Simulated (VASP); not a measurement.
# Bands of BiTeI along high-symmetry lines, by element

BiTeI, trigonal, space group P3m1 (No. 156), a = 4.306 Å and c = 6.661 Å. Computed with LDA in VASP (a plane-wave cutoff of 350 eV and 6 × 6 × 4 k-points). The size of the dots shows how much of each state lies on each element, as shares of the weight projected on atoms.

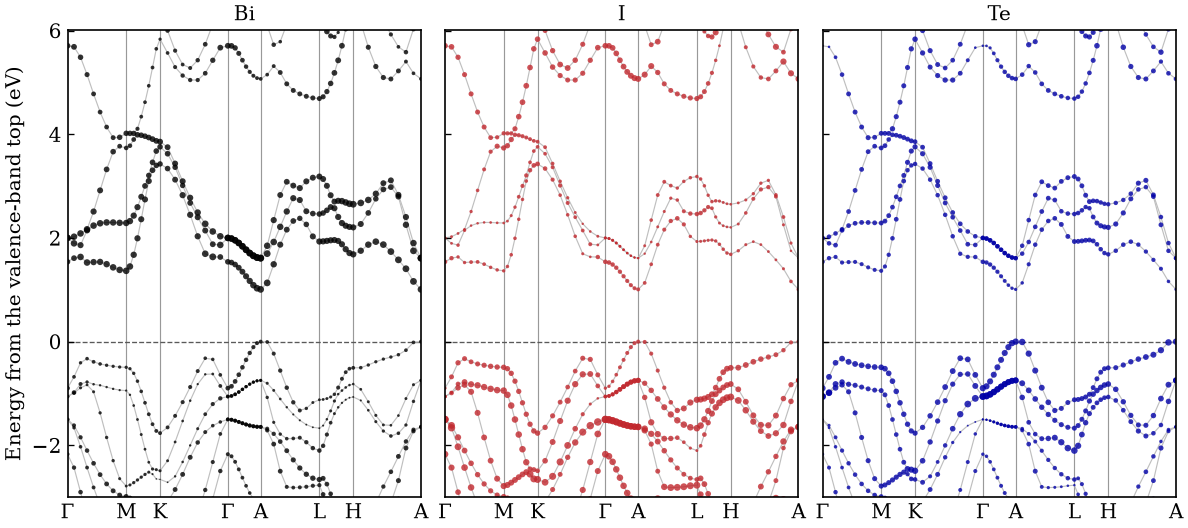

At the valence-band top, at A, 56 % of the weight lies on Te, 23 % on I and 21 % on Bi. At the conduction-band bottom, at A, 63 % of the weight lies on Bi, 22 % on I and 15 % on Te. Both band edges lie at A on this path. The gap is 1.01 eV and direct on this path, to within 0.01 eV. Gaps from LDA tend to fall short of measured ones, often by a third or more. No spin–orbit coupling is included, which for Bi and I changes the bands noticeably.

The run (VASP, SCF and bands, LDA, BiTeI, 3 atoms, k-mesh 6×6×4, cutoff 350 eV) took 16 s on 4 MPI ranks of AMD EPYC 9R45 (Zen 5), shared host.
